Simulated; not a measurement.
# Na2WO4 (Fd-3m): Re_W, q = −1

How does the lattice of Na2WO4 (Fd-3m) respond to Re_W at charge −1, and which states lie at the filling edge? The model is a cell of 56 host atoms with 1 W taken out and 1 Re put in.

Program: an electronic-structure code. Level of theory: plane-wave PAW DFT, PBEsol; relaxation and single points of a defect supercell at fixed charge in a uniform background. Results are calculated unless marked as measured.

## (1) Starting point

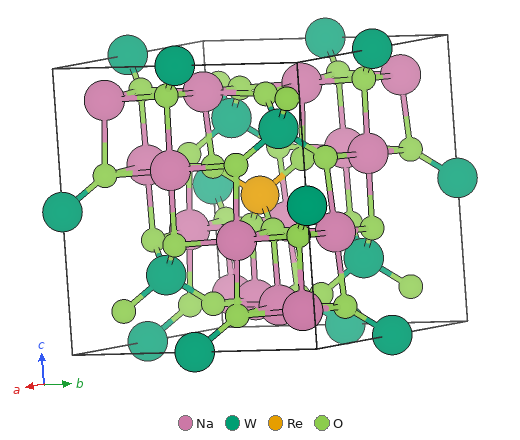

The starting structure, seen slightly off an axis (sodium pink, tungsten teal, rhenium orange, oxygen green). Some periodic images of atoms are drawn too.

The cell holds 56 atoms: 16 Na, 7 W, 1 Re and 32 O. Cell: a = 9.109 Å, b = 9.109 Å, c = 9.109 Å, α = 90.0°, β = 90.0°, γ = 90.0°. It derives from Na2WO4 (space group Fd-3m). Nearest the centre at fractional (0.500, 0.500, 0.500): Re24 at 0.00 Å, O53 at 1.79 Å, O42 at 1.79 Å, O47 at 1.79 Å, O52 at 1.79 Å, O25 at 3.75 Å, O31 at 3.75 Å, O26 at 3.75 Å. The cell carries charge −1.

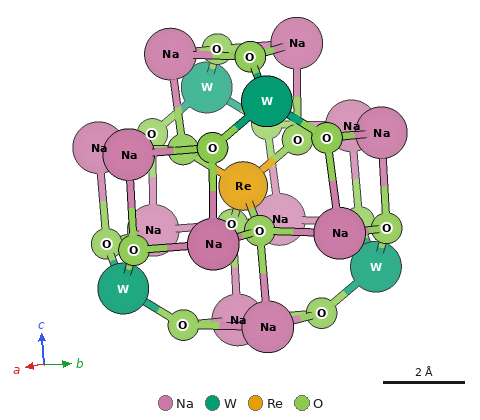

The atoms within 5 Å of the centre.

The host's dielectric constants go in as inputs: 2.87 for the electrons alone, 6.09 with the ions, computed on the host (DFPT, PBEsol).

The cell's shortest repeat is 9.1 Å.

## (2) Geometry, PBEsol

Each atom starts 0.05 Å or so off its site in a random direction: a symmetric start keeps its symmetry, and would miss off-centre moves and Jahn–Teller distortions. Forces are taken at the zone centre alone. The cell holds 1 electron more than the neutral one, with a uniform background that keeps it neutral on the whole.

A first try with fixed occupations did not converge (60 cycles in all, 14 s). This run has a Fermi–Dirac width of 0.01 eV.

File qm1.relax_smeared/input.yaml:

```yaml
crystal:
  lattice:
    - [9.10910608, 0.0, 0.0]
    - [0.0, 9.10910608, 0.0]
    - [0.0, 0.0, 9.10910608]
  atoms:
    - { symbol: Na, position: [0.125, 0.375, 0.375] }
    - { symbol: Na, position: [0.125, 0.875, 0.875] }
    - { symbol: Na, position: [0.625, 0.375, 0.875] }
    - { symbol: Na, position: [0.625, 0.875, 0.375] }
    - { symbol: Na, position: [0.375, 0.125, 0.375] }
    - { symbol: Na, position: [0.375, 0.625, 0.875] }
    - { symbol: Na, position: [0.875, 0.125, 0.875] }
    - { symbol: Na, position: [0.875, 0.625, 0.375] }
    - { symbol: Na, position: [0.375, 0.375, 0.125] }
    - { symbol: Na, position: [0.375, 0.875, 0.625] }
    - { symbol: Na, position: [0.875, 0.375, 0.625] }
    - { symbol: Na, position: [0.875, 0.875, 0.125] }
    - { symbol: Na, position: [0.125, 0.125, 0.125] }
    - { symbol: Na, position: [0.125, 0.625, 0.625] }
    - { symbol: Na, position: [0.625, 0.125, 0.625] }
    - { symbol: Na, position: [0.625, 0.625, 0.125] }
    - { symbol: W, position: [0.25, 0.25, 0.75] }
    - { symbol: W, position: [0.25, 0.75, 0.25] }
    - { symbol: W, position: [0.75, 0.25, 0.25] }
    - { symbol: W, position: [0.75, 0.75, 0.75] }
    - { symbol: W, position: [0.0, 0.0, 0.5] }
    - { symbol: W, position: [0.0, 0.5, 0.0] }
    - { symbol: W, position: [0.5, 0.0, 0.0] }
    - { symbol: Re, position: [0.5, 0.5, 0.5] }
    - { symbol: O, position: [0.36328797, 0.13671203, 0.63671203] }
    - { symbol: O, position: [0.36328797, 0.63671203, 0.13671203] }
    - { symbol: O, position: [0.86328797, 0.13671203, 0.13671203] }
    - { symbol: O, position: [0.86328797, 0.63671203, 0.63671203] }
    - { symbol: O, position: [0.13671203, 0.36328797, 0.63671203] }
    - { symbol: O, position: [0.13671203, 0.86328797, 0.13671203] }
    - { symbol: O, position: [0.63671203, 0.36328797, 0.13671203] }
    - { symbol: O, position: [0.63671203, 0.86328797, 0.63671203] }
    - { symbol: O, position: [0.13671203, 0.13671203, 0.86328797] }
    - { symbol: O, position: [0.13671203, 0.63671203, 0.36328797] }
    - { symbol: O, position: [0.63671203, 0.13671203, 0.36328797] }
    - { symbol: O, position: [0.63671203, 0.63671203, 0.86328797] }
    - { symbol: O, position: [0.36328797, 0.36328797, 0.86328797] }
    - { symbol: O, position: [0.36328797, 0.86328797, 0.36328797] }
    - { symbol: O, position: [0.86328797, 0.36328797, 0.36328797] }
    - { symbol: O, position: [0.86328797, 0.86328797, 0.86328797] }
    - { symbol: O, position: [0.38671203, 0.11328797, 0.11328797] }
    - { symbol: O, position: [0.38671203, 0.61328797, 0.61328797] }
    - { symbol: O, position: [0.88671203, 0.11328797, 0.61328797] }
    - { symbol: O, position: [0.88671203, 0.61328797, 0.11328797] }
    - { symbol: O, position: [0.11328797, 0.38671203, 0.11328797] }
    - { symbol: O, position: [0.11328797, 0.88671203, 0.61328797] }
    - { symbol: O, position: [0.61328797, 0.38671203, 0.61328797] }
    - { symbol: O, position: [0.61328797, 0.88671203, 0.11328797] }
    - { symbol: O, position: [0.11328797, 0.11328797, 0.38671203] }
    - { symbol: O, position: [0.11328797, 0.61328797, 0.88671203] }
    - { symbol: O, position: [0.61328797, 0.11328797, 0.88671203] }
    - { symbol: O, position: [0.61328797, 0.61328797, 0.38671203] }
    - { symbol: O, position: [0.38671203, 0.38671203, 0.38671203] }
    - { symbol: O, position: [0.38671203, 0.88671203, 0.88671203] }
    - { symbol: O, position: [0.88671203, 0.38671203, 0.88671203] }
    - { symbol: O, position: [0.88671203, 0.88671203, 0.38671203] }
  host:
    repeats: [1, 1, 1]
    atoms:
      - { symbol: Na, position: [0.125, 0.375, 0.375] }
      - { symbol: Na, position: [0.125, 0.875, 0.875] }
      # ... 54 more atoms of the perfect host
total_charge: -1
basis:
  ecutwfc: 420
  xc_grid: 2
hamiltonian:
  xc: pbesol
kpoints:
  mp_grid: { grid: [1, 1, 1] }
scf:
  occupations: { method: fermi_dirac, width: 0.01 }
  max_iter: 60
output:
  forces: true
  charged_corrections:
    epsilon: 2.87
    static_epsilon: 6.09
    defect_position: [0.5, 0.5, 0.5]
relax:
  f_tol: 0.02
  max_steps: 80
  random_displacement: { amplitude: 0.05, seed: 3847 }
checkpoint:
  write: "../qm1.relax_smeared.run"
  compress: false
  write_wavefunctions: true
  write_every: 100000
```

On the command line:

```bash
dft run input.yaml --threads 4 --pin off --max-ram 6594MiB --backend cpu --events-out ev --progress --plain --runs-dir out
```

Numbers of over 12 decimals in the logs are rounded to 6 here.

Log:

```text
[... repeated set-up lines and file paths are left out, and long positions are rounded to six places ...]
Engine: dft, aarch64-unknown-linux-gnu
Pseudopotentials: kind: paw
Pseudopotential: Na, paw, valence charge 9, recommended cutoff 420 eV (normal), Na.paw
Pseudopotential: W, paw, valence charge 14, recommended cutoff 420 eV (normal), W.paw
Pseudopotential: Re, paw, valence charge 15, recommended cutoff 420 eV (normal), Re.paw
Pseudopotential: O, paw, valence charge 6, recommended cutoff 420 eV (normal), O.paw
Functional definition: PBEsol
  exchange = pbesol_x
  correlation = pbesol_c
Crystal: 56 atoms, lattice volume = 755.835 Å³
Basis set: ecut = 420 eV, 14771 PW (Γ), exchange–correlation on 128×128×128 points (8 copies of the dense FFT grid, shifted against one another)
Bands: 281, of which v1, the nominal top of the filled ones, is band 225 counted from 1 (224 counted from 0)
Symmetry: 1 space group operations
k-points: 1
Non-local potential: Na, projectors of the file, l = 0: 3, l = 1: 2, l = 2: 1
Non-local potential: W, projectors of the file, l = 0: 3, l = 1: 2, l = 2: 2, l = 3: 1
Non-local potential: Re, projectors of the file, l = 0: 3, l = 1: 2, l = 2: 2, l = 3: 1
Non-local potential: O, projectors of the file, l = 0: 2, l = 1: 2, l = 2: 1
PAW form: soft (Blöchl's): semilocal exchange-correlation on the pseudo side does not see the compensation charge
PAW frozen core: Na, regenerated for the run's functional, and the local potential with it (the file was generated under x = pbe(κ = 0.804, μ = 0.219515), c = pbe(β = 0.066725))
PAW frozen core: W, regenerated for the run's functional, and the local potential with it (the file was generated under x = pbe(κ = 0.804, μ = 0.219515), c = pbe(β = 0.066725))
PAW frozen core: Re, regenerated for the run's functional, and the local potential with it (the file was generated under x = pbe(κ = 0.804, μ = 0.219515), c = pbe(β = 0.066725))
PAW frozen core: O, regenerated for the run's functional, and the local potential with it (the file was generated under x = pbe(κ = 0.804, μ = 0.219515), c = pbe(β = 0.066725))
PAW one-centre angular grid: Na, 110 points (default); XC on 64 Gauss nodes
PAW one-centre angular grid: W, 590 points (default); XC on 64 Gauss nodes
PAW one-centre angular grid: Re, 590 points (default); XC on 64 Gauss nodes
PAW one-centre angular grid: O, 110 points (default); XC on 64 Gauss nodes
Initial density: superposition of atomic densities (neutral atoms scaled as one to the charged cell's electrons: chi_scale 0, normalization atom), corrected by the library's trained network
Initial wavefunctions: pseudopotential atomic-orbital guess
Functional: x = pbesol(κ = 0.804, μ = 0.123457), c = pbesol(β = 0.046)
SCF iter   1: F=—  HF=-124122.138617 eV  |F-HF|=—  |Δ(HF+E_count)|=         —  Δρ=2.71e-2  dr2=8.46e0  ethr=1.77e-3  ⟨swp⟩=6.0  Hψ=925  notcnv=0  defer=37
preconditioner: auto → LDOS  [insulator: Δε(μ)=0.059 eV  Ē_g=15.997 eV  σ=0.010 eV  W_gap=0.90  n_scr=202 (ndim 8)  ℏωp=25.4 eV  f_vac=0.046  D(μ)=19.13/eV (n_scr^D=122)  ε∞_Penn≈3.5  β→1.0]
SCF iter   2: F=—  HF=-124124.885679 eV  |F-HF|=—  |Δ(HF+E_count)|=    2.75e0  Δρ=5.60e-2  dr2=2.21e1  ethr=1.77e-3  ⟨swp⟩=3.0  Hψ=572  notcnv=0  defer=42  recentre
SCF iter   3: F=—  HF=-124120.261296 eV  |F-HF|=—  |Δ(HF+E_count)|=    4.62e0  Δρ=1.93e-2  dr2=1.77e0  ethr=1.77e-3  ⟨swp⟩=3.0  Hψ=537  notcnv=0  defer=48
SCF iter   4: F=—  HF=-124120.557138 eV  |F-HF|=—  |Δ(HF+E_count)|=   2.96e-1  Δρ=1.96e-2  dr2=8.28e0  ethr=3.94e-4  ⟨swp⟩=3.0  Hψ=572  notcnv=0  defer=40  recentre
SCF iter   5: F=—  HF=-124120.307743 eV  |F-HF|=—  |Δ(HF+E_count)|=   2.49e-1  Δρ=1.38e-2  dr2=2.01e0  ethr=3.94e-4  ⟨swp⟩=6.0  Hψ=794  notcnv=0  defer=37
SCF iter   6: F=—  HF=-124120.075862 eV  |F-HF|=—  |Δ(HF+E_count)|=   2.32e-1  Δρ=7.51e-3  dr2=8.54e-1  ethr=3.94e-4  ⟨swp⟩=5.0  Hψ=597  notcnv=0  defer=39
SCF iter   7: F=—  HF=-124120.115003 eV  |F-HF|=—  |Δ(HF+E_count)|=   3.91e-2  Δρ=1.56e-2  dr2=1.05e0  ethr=1.90e-4  ⟨swp⟩=2.0  Hψ=332  notcnv=0  defer=40
SCF iter   8: F=—  HF=-124120.091573 eV  |F-HF|=—  |Δ(HF+E_count)|=   2.34e-2  Δρ=1.40e-2  dr2=9.19e-1  ethr=1.90e-4  ⟨swp⟩=1.0  Hψ=241  notcnv=0  defer=40
SCF iter   9: F=—  HF=-124120.051203 eV  |F-HF|=—  |Δ(HF+E_count)|=   4.04e-2  Δρ=2.54e-3  dr2=1.05e-1  ethr=1.90e-4  ⟨swp⟩=1.0  Hψ=241  notcnv=0  defer=40
SCF iter  10: F=—  HF=-124120.058770 eV  |F-HF|=—  |Δ(HF+E_count)|=   7.57e-3  Δρ=7.77e-3  dr2=1.36e0  ethr=2.33e-5  ⟨swp⟩=2.0  Hψ=256  notcnv=0  defer=40  recentre
SCF iter  11: F=—  HF=-124120.115711 eV  |F-HF|=—  |Δ(HF+E_count)|=   5.69e-2  Δρ=1.44e-2  dr2=1.26e0  ethr=2.33e-5  ⟨swp⟩=2.0  Hψ=457  notcnv=0  defer=40
SCF iter  12: F=—  HF=-124120.075539 eV  |F-HF|=—  |Δ(HF+E_count)|=   4.02e-2  Δρ=5.65e-3  dr2=5.83e-1  ethr=2.33e-5  ⟨swp⟩=2.0  Hψ=536  notcnv=0  defer=40
SCF iter  13: F=—  HF=-124120.053147 eV  |F-HF|=—  |Δ(HF+E_count)|=   2.24e-2  Δρ=3.18e-3  dr2=2.45e-1  ethr=2.33e-5  ⟨swp⟩=2.0  Hψ=242  notcnv=0  defer=40
SCF iter  14: F=—  HF=-124120.047367 eV  |F-HF|=—  |Δ(HF+E_count)|=   5.78e-3  Δρ=4.68e-4  dr2=4.35e-3  ethr=2.33e-5  ⟨swp⟩=1.0  Hψ=241  notcnv=0  defer=40
SCF iter  15: F=—  HF=-124120.057441 eV  |F-HF|=—  |Δ(HF+E_count)|=   1.01e-2  Δρ=2.50e-3  dr2=1.38e-1  ethr=9.66e-7  ⟨swp⟩=2.0  Hψ=292  notcnv=0  defer=40
SCF iter  16: F=—  HF=-124120.055225 eV  |F-HF|=—  |Δ(HF+E_count)|=   2.22e-3  Δρ=6.32e-4  dr2=9.19e-3  ethr=9.66e-7  ⟨swp⟩=2.0  Hψ=243  notcnv=0  defer=40
SCF iter  17: F=—  HF=-124120.055134 eV  |F-HF|=—  |Δ(HF+E_count)|=   9.01e-5  Δρ=3.30e-4  dr2=2.46e-3  ethr=9.66e-7  ⟨swp⟩=1.0  Hψ=241  notcnv=0  defer=40
SCF iter  18: F=—  HF=-124120.055115 eV  |F-HF|=—  |Δ(HF+E_count)|=   1.94e-5  Δρ=2.14e-4  dr2=1.06e-3  ethr=5.47e-7  ⟨swp⟩=1.0  Hψ=241  notcnv=0  defer=40
SCF iter  19: F=—  HF=-124120.055119 eV  |F-HF|=—  |Δ(HF+E_count)|=   3.66e-6  Δρ=2.39e-4  dr2=1.33e-3  ethr=2.37e-7  ⟨swp⟩=1.0  Hψ=241  notcnv=0  defer=40
SCF iter  20: F=—  HF=-124120.055105 eV  |F-HF|=—  |Δ(HF+E_count)|=   1.35e-5  Δρ=8.57e-5  dr2=1.73e-4  ethr=2.37e-7  ⟨swp⟩=1.0  Hψ=241  notcnv=0  defer=40
SCF iter  21: F=-124120.055100 eV  HF=-124120.055103 eV  |F-HF|=3.07e-6  |Δ(HF+E_count)|=   2.01e-6  Δρ=2.20e-5  dr2=3.66e-6  ethr=2.22e-9  ⟨swp⟩=2.0  Hψ=621  notcnv=0
SCF 1 converged in 21 iterations: F = -124120.055100 eV  dr2 = 3.66e-6
  greatest PAW one-centre occupation: 1.000 electrons in one spin orbital (limit 2), on the W atom at site 18 (counted from 0), in its partial waves of l = 0
relax step   1: F+E_penalty+E_count = -124120.05510018 eV  Δ(F+E_penalty+E_count) = +0.000e0 eV  max|allowed force component| = 4.652e0 eV/Å  Δτ_max = 0.0000 Å  (21 SCF iters, dr2 threshold 1.00e-5 eV, accepted)
[... the SCF cycles and remarks between the steps are left out from here to the last step ...]
relax step   2: F+E_penalty+E_count = -124120.98568385 eV  Δ(F+E_penalty+E_count) = -9.306e-1 eV  max|allowed force component| = 6.619e-1 eV/Å  Δτ_max = 0.0817 Å  (14 SCF iters, dr2 threshold 1.00e-4 eV, accepted)
relax step   3: F+E_penalty+E_count = -124121.00338366 eV  Δ(F+E_penalty+E_count) = -1.770e-2 eV  max|allowed force component| = 7.786e-1 eV/Å  Δτ_max = 0.2000 Å  (15 SCF iters, dr2 threshold 2.74e-5 eV, accepted)
relax step   4: F+E_penalty+E_count = -124121.15066695 eV  Δ(F+E_penalty+E_count) = -1.473e-1 eV  max|allowed force component| = 3.065e-1 eV/Å  Δτ_max = 0.0960 Å  (12 SCF iters, dr2 threshold 3.79e-5 eV, accepted)
relax step   5: F+E_penalty+E_count = -124121.56893296 eV  Δ(F+E_penalty+E_count) = -4.183e-1 eV  max|allowed force component| = 7.286e-1 eV/Å  Δτ_max = 0.2000 Å  (9 SCF iters, dr2 threshold 1.45e-5 eV, accepted)
relax step   6: F+E_penalty+E_count = -124121.73421085 eV  Δ(F+E_penalty+E_count) = -1.653e-1 eV  max|allowed force component| = 2.917e-1 eV/Å  Δτ_max = 0.0907 Å  (6 SCF iters, dr2 threshold 8.22e-5 eV, accepted)
relax step   7: F+E_penalty+E_count = -124121.77550620 eV  Δ(F+E_penalty+E_count) = -4.130e-2 eV  max|allowed force component| = 4.776e-2 eV/Å  Δτ_max = 0.0823 Å  (6 SCF iters, dr2 threshold 1.36e-5 eV, accepted)
relax step   8: F+E_penalty+E_count = -124121.77818185 eV  Δ(F+E_penalty+E_count) = -2.676e-3 eV  max|allowed force component| = 3.501e-2 eV/Å  Δτ_max = 0.0162 Å  (9 SCF iters, accepted)
SCF iter   1: F=—  HF=-124121.772543 eV  |F-HF|=—  |Δ(HF+E_count)|=         —  Δρ=4.19e-4  dr2=7.60e-4  ethr=2.68e-6  ⟨swp⟩=4.0  Hψ=577  notcnv=0  defer=47
SCF iter   2: F=—  HF=-124121.772356 eV  |F-HF|=—  |Δ(HF+E_count)|=   1.87e-4  Δρ=2.24e-4  dr2=2.09e-4  ethr=1.69e-7  ⟨swp⟩=1.0  Hψ=324  notcnv=0  defer=47
SCF iter   3: F=—  HF=-124121.772331 eV  |F-HF|=—  |Δ(HF+E_count)|=   2.51e-5  Δρ=1.19e-4  dr2=9.82e-5  ethr=4.63e-8  ⟨swp⟩=2.0  Hψ=433  notcnv=0  defer=47
SCF iter   4: F=—  HF=-124121.778784 eV  |F-HF|=—  |Δ(HF+E_count)|=   6.45e-3  Δρ=2.69e-5  dr2=5.61e-6  ethr=2.18e-8  ⟨swp⟩=2.0  Hψ=451  notcnv=0  defer=47
SCF iter   5: F=—  HF=-124121.778785 eV  |F-HF|=—  |Δ(HF+E_count)|=   9.37e-7  Δρ=1.79e-5  dr2=2.57e-6  ethr=1.25e-9  ⟨swp⟩=2.0  Hψ=433  notcnv=0  defer=47
SCF iter   6: F=—  HF=-124121.778785 eV  |F-HF|=—  |Δ(HF+E_count)|=   1.67e-8  Δρ=7.52e-6  dr2=4.69e-7  ethr=5.71e-10  ⟨swp⟩=2.0  Hψ=356  notcnv=0  defer=47
SCF iter   7: F=-124121.778785 eV  HF=-124121.778785 eV  |F-HF|=7.73e-9  |Δ(HF+E_count)|=   6.02e-8  Δρ=1.94e-6  dr2=4.85e-8  ethr=2.22e-11  ⟨swp⟩=2.0  Hψ=865  notcnv=0
SCF 9 converged in 7 iterations: F = -124121.778785 eV  dr2 = 4.85e-8
relax step   9: F+E_penalty+E_count = -124121.77878492 eV  Δ(F+E_penalty+E_count) = -6.031e-4 eV  max|allowed force component| = 6.945e-3 eV/Å  Δτ_max = 0.0068 Å  (7 SCF iters, accepted)
NSCF: frozen V_eff on 1 k-points
the band table was solved once a step of the walk had ended and its energy, with any forces and stress, was formed, with the checks that follow a solve (1019 applications of the Hamiltonian). They found nothing against the state; [...]
SCF converged after 7 iterations
Free energy (F): -124121.778785 eV
Harris-Foulkes:  -124121.778785 eV  (|F-HF|=7.73e-9)
Internal energy: -124121.778785 eV  (E = F + TS)
E sigma→0 (E₀):  -124121.778785 eV
Fermi energy:    8.836416 eV
--- Per-component energies (eV) ---
  E_band       = -5831.277107
  E_kinetic    = 11196.358415
  E_local      = -40528.443670  (includes V_loc(G=0)·N_el)
  E_nonlocal   = 3471.305425
  E_hartree    = 14282.023385
  E_xc         = -5194.174072
  E_vxc        = -5745.427605  (∫ρ·V_xc dr)
  E_paw        = -76506.654203  (= ΣΔE_a)
  E_vpaw       = -2789.200870  (= ΣTr[D̂ρ^β])
  E_aug_tail   = 0.078516  (compensation charges beyond the density's cutoff)
  E_ewald      = -30846.062701
  E_core_change = 3.790120  (= ΣΔE_core)
  E_smearing   = -0.000000  (= −TS)
  E_closure    = -0.000000  (closes the sum)
  E_deformation_potential = -14.223759  (in the stress; not in F)
  Σ components = -124121.778785   (vs F -124121.778785, Δ=0.00e0)
--- Forces (eV/Å), atoms counted from 1 ---
  atom   1  Na     0.00080774    -0.00017933    -0.00033860
  atom   2  Na    -0.00063694     0.00107966    -0.00027519
  [... 21 atoms left out ...]
  atom  24  Re     0.00342454    -0.00641245     0.00189218
  [... 1 atom left out ...]
  atom  26  O      0.00154554    -0.00087524    -0.00139810
  [... 4 atoms left out ...]
  atom  31  O     -0.00205222     0.00212753    -0.00403022
  [... 4 atoms left out ...]
  atom  36  O     -0.00130601    -0.00215752     0.00214974
  atom  37  O      0.00132613     0.00178126     0.00161708
  [... 1 atom left out ...]
  atom  39  O      0.00284423    -0.00132746    -0.00132314
  [... 2 atoms left out ...]
  atom  42  O     -0.00558780     0.00087418    -0.00497514
  [... 4 atoms left out ...]
  atom  47  O      0.00058541     0.00290463    -0.00364534
  [... 4 atoms left out ...]
  atom  52  O      0.00229547    -0.00066727     0.00300276
  atom  53  O     -0.00694562     0.00111980     0.00050050
  [... 3 atoms left out ...]
  max |Σ_I F_I| component: 1.08e-4 eV/Å
--- Charged-cell corrections in eV (Makov–Payne, q = -1.000 e, ε = 6.090) ---
  F (periodic)     = -124121.778785  (uncorrected; the corrections below are reported, never added to it)
  E_corr1          = +0.368242  (monopole, q²α_M/2εL)
  F Makov-Payne    = -124121.410543  (F + E_corr1; no measured alignment; for a localised charge, not one spread in a band: unchecked)
  no potential alignment in this run, which stands beside a crystal: run the host's input off dft write-host-input, and read the two finished runs by dft place-levels (neither reads a slab, a wire or a sheet, whose cell leaves a vacuum)
--- Band table (eV) ---
  k-point 0: bands = ["-73.8689", "-68.5964", "-68.5959", "-68.5894", [... 273 left out ...] "14.3511", "14.4015", "14.4026", "14.4352"]
--- Relaxed structure (9 steps of the walk, 9 accepted, 0 SCFs on fresh bases) ---
  F+E_penalty+E_count = -124121.77878492 eV   max|allowed force component| = 6.945e-3 eV/Å
  atoms:
    - { symbol: Na, position: [0.125468, 0.375340, 0.379197] }
    - { symbol: Na, position: [0.125594, 0.874107, 0.874629] }
    [... 21 atoms left out ...]
    - { symbol: Re, position: [0.500179, 0.499634, 0.500534] }
    [... 1 atom left out ...]
    - { symbol: O, position: [0.364119, 0.635506, 0.137069] }
    [... 4 atoms left out ...]
    - { symbol: O, position: [0.636086, 0.363564, 0.137289] }
    [... 4 atoms left out ...]
    - { symbol: O, position: [0.636172, 0.635630, 0.863484] }
    - { symbol: O, position: [0.364122, 0.363572, 0.863306] }
    [... 1 atom left out ...]
    - { symbol: O, position: [0.870884, 0.360808, 0.358568] }
    [... 2 atoms left out ...]
    - { symbol: O, position: [0.370524, 0.629325, 0.576222] }
    [... 4 atoms left out ...]
    - { symbol: O, position: [0.630005, 0.369775, 0.575700] }
    [... 4 atoms left out ...]
    - { symbol: O, position: [0.629844, 0.629343, 0.424917] }
    - { symbol: O, position: [0.370376, 0.369737, 0.425485] }
    [... 3 atoms left out ...]
```

Run time: 46 s. Hardware: 4 threads of Arm Neoverse V2, shared host; peak memory 1 GiB.

[end of part 1 of 2]

[Logs are printed without paths, hosts, clocks, repeated set-up lines and the standing remarks that a program may print on its own settings, such as how far it seeks lower states.]

[Hosts, paths, dates, database ids (printed as entryN), source tags and the programs' standing remarks are cut or masked in the printed files.]

[A defect's name tells the site on which it was built; relaxed atoms can leave that site.]

[For some hosts the program warned that the k-mesh of the response run may be too coarse for force constants and the static dielectric constant; such warnings are not shown here.]
